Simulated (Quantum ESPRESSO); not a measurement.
# Electron bands of GaAs

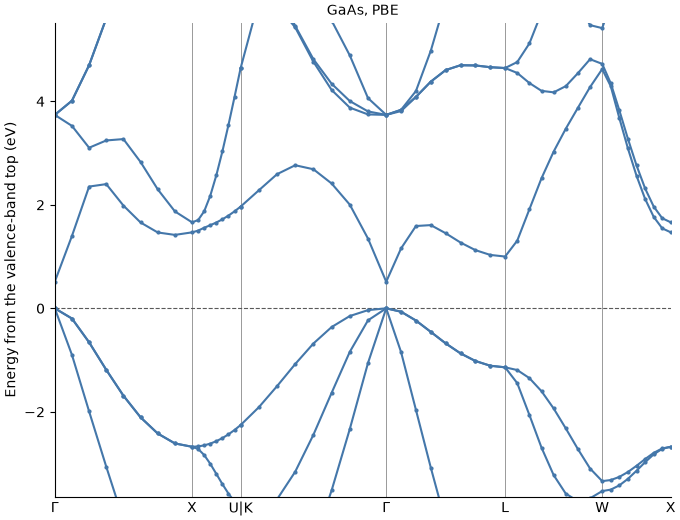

GaAs in the cubic space group F4̄3m, with a = 5.654 Å. The bands below were computed with PBE in Quantum ESPRESSO (a plane-wave cutoff of 1034 eV). Dots are the computed points. Zero is the top of the valence band.

Both band edges lie at Γ on this path. The smallest gap on the path, 0.51 eV, is a vertical one to within 0.01 eV. Gaps from PBE tend to fall short of measured ones, often by a third or more. The run leaves out spin–orbit coupling, which splits some of these bands by up to a few tenths of an eV.

| point | highest filled (eV) | lowest empty (eV) | difference (eV) |
| --- | --- | --- | --- |
| Γ | 0.00 | 0.51 | 0.51 |
| X | −2.68 | 1.47 | 4.14 |
| U | −2.26 | 1.97 | 4.22 |
| K | −2.26 | 1.97 | 4.22 |
| L | −1.14 | 1.00 | 2.14 |
| W | −3.34 | 4.62 | 7.96 |

Measured cost of this study's runs, whether or not they are used above (Quantum ESPRESSO's pw.x, PBE, GaAs, 2 atoms, cutoff 76 Ry), all on 4 MPI ranks of Arm Neoverse V2, shared host:

| run | k-mesh | wall time |
| --- | --- | --- |
| SCF | 6×6×6 | 5.3 s |
| bands at fixed density | – | 4.9 s |

Each time is that of one step. Some steps read the files of earlier runs, which need not all be listed here.

[This study's Quantum ESPRESSO runs used version 7.5.]
